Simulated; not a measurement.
# Spin waves in RbFeF₃

RbFeF₃ (space group Pm3̄m, No. 221), a = 4.221 Å. Magnons computed with PBEsol with a Hubbard term (U − J = 4.5 eV on Fe, a chosen value on which the result depends), from exchange couplings between the atomic moments.

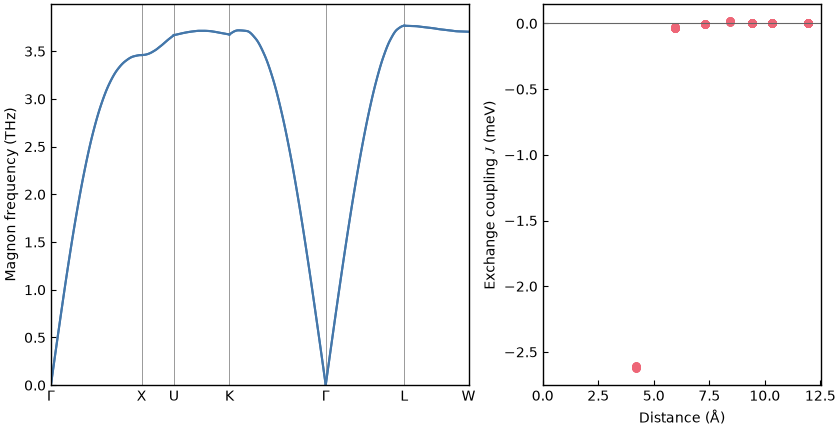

The order computed is antiferromagnetic, with moments of 3.48 μB on Fe. Of the magnetic orders that were compared for this material it has the lowest energy; the real crystal may still order differently. Two branches, one for each magnetic atom of the cell and coinciding, reach up to 3.77 THz, at L. From Γ towards X the energy starts out roughly in proportion to the wavevector, as it should in an antiferromagnet. The right-hand panel shows the strongest couplings. The largest, −2.6 meV between Fe atoms 4.22 Å apart, favours antiparallel moments. Energies are minus the sum of J e·e′ over all pairs, each counted twice, with unit vectors e. The energy of a magnon is set by couplings divided by the moment that turns. Here that is 4.0 μB an atom, more than the 3.5 μB inside the region counted as the atom: part of the spin density lies outside it. The path runs in the Brillouin zone of the magnetic cell, which is smaller than that of the crystal. Spin–orbit coupling, which would open a small gap at Γ, is left out.

Whether RbFeF₃ takes this structure at room conditions isn't tested here.

The run (SCF, exchange couplings and bands, from a saved state, PBEsol+U, spin-polarised, RbFeF3, 10 atoms, k-mesh 3×6×6, cutoff 420 eV) took 10 min on 8 threads of Intel Xeon at 2.70GHz, shared host. The earlier runs whose files it reads are not counted.
